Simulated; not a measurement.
# BaSnF₄ seen along its three axes

BaSnF₄ in the tetragonal space group P4/nmm, with a = 4.331 Å and c = 10.928 Å. This is the relaxed structure, by PBEsol.

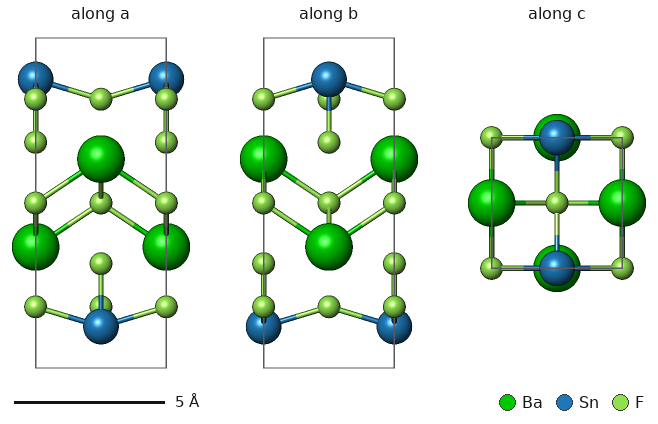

Down c the outline of the cell is a square, 4.33 Å on a side. The other two views show the cell's height c = 10.93 Å.

Atoms that lie behind one another merge in such a view: the 27 balls drawn show at 18 places down a, 18 places down b and 9 places down c.

The run says nothing on whether this crystal structure is the stable one.

Cost of the run (cell relaxation, PBEsol, BaSnF4, 12 atoms, k-mesh 6×6×3, cutoff 420 eV): 60 s of wall time on 1 thread of AMD EPYC 9R45 (Zen 5), shared host.
